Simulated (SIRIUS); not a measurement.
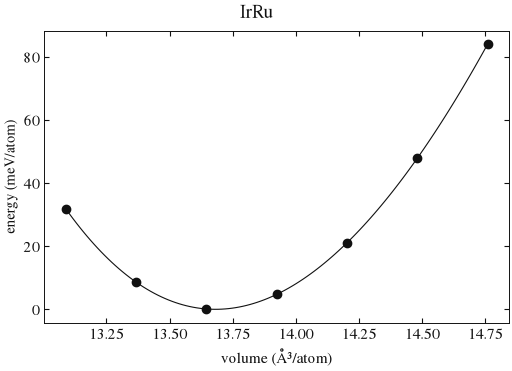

Plotted: energy against volume for IrRu, space group P-6m2 (No. 187).

Cell as given: a = 2.725 Å, b = 2.725 Å, c = 4.331 Å, α = 90.00°, β = 90.00°, γ = 120.00°; 2 atoms.

How it was computed, with SIRIUS 7.12.0: all-electron LAPW DFT, no spin polarisation; energies at scaled volumes of the given cell, shape and fractions fixed, counted from the fit's minimum, third-order Birch-Murnaghan fit. Level: PBEsol.

- k mesh: 11×11×6
- occupations: Fermi–Dirac
- smearing width: 0.05 eV
- potentials: all electron FP LAPW
- program settings: basis apw+lo standard, gk cutoff 3.71 1/bohr, pw cutoff 20 1/bohr

**What equilibrium volume and bulk modulus follow from the curve?**

A third-order Birch–Murnaghan fit gives V0 = 13.68 Å³/atom, B0 = 366 GPa and B′ = 4.6.

Keep in mind: shape and atomic fractions are frozen while scaling, which makes layered, chain and framework solids too stiff.

The PBEsol equation of state behind this (2 atoms in its input) took 12 min of wall time on one thread of Arm Neoverse V2. The host was shared, so the time is rough.
